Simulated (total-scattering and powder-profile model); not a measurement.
# What X-rays and neutrons weigh differently in KFe₄Sb₁₂

KFe₄Sb₁₂ in the cubic space group Im3̄; a = 9.205 Å (computed by DFT). Both functions were computed from this structure, cut at Q = 24 Å⁻¹.

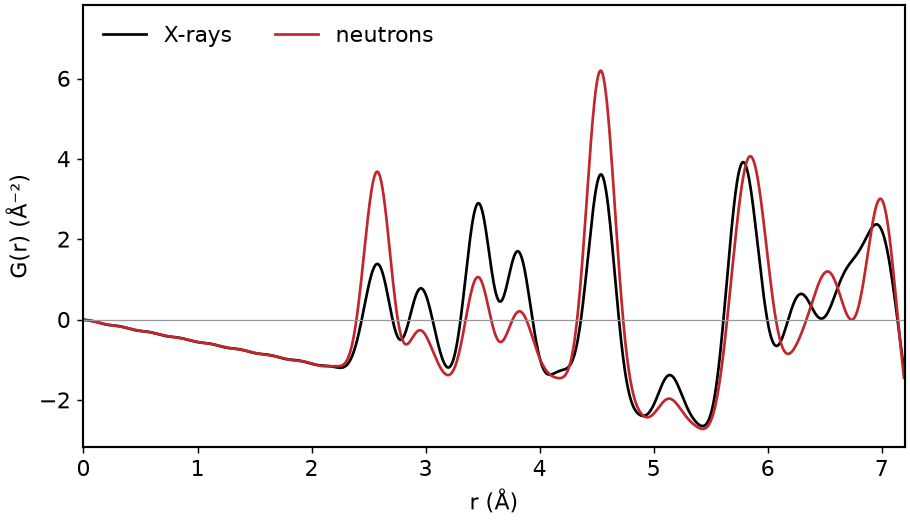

Every pair of atoms contributes at the same distance to both curves, but not with the same weight, since it counts by the product of what both atoms scatter. Fe–Fe pairs, nearest at 4.60 Å, have a weight of 0.36 with X-rays and 2.20 with neutrons (1 would be a pair of average scatterers). X-rays weigh atoms by their electrons (Sb 51, Fe 26 and K 19), neutrons by nuclear scattering lengths (Sb 5.6 fm, Fe 9.4 fm and K 3.7 fm).
